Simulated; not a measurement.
# Band structure of WTeSe

A single layer of WTeSe with a hexagonal cell, 3.5 Å from its lowest to its highest nuclei, with a = 3.437 Å in the plane. The plot shows bands calculated with the PBE functional (a plane-wave cutoff of 420 eV and 9 × 9 × 1 k-points). Zero is the top of the valence band.

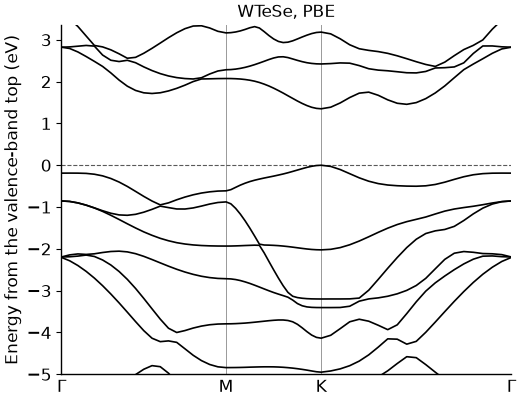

**Where on the path is the highest filled state?** At K.

**Where does the lowest empty state lie?** At K.

**Is the gap on this path direct, and how large is it?** Direct, 1.35 eV.

PBE as a rule gives too small a gap, so the measured one is probably larger. Spin–orbit coupling is left out.

The run (SCF and bands, PBE, TeWSe, 3 atoms, k-mesh 9×9×1, cutoff 420 eV) took 5.7 s on 4 threads of AMD EPYC 9R14 (Zen 4), shared host.
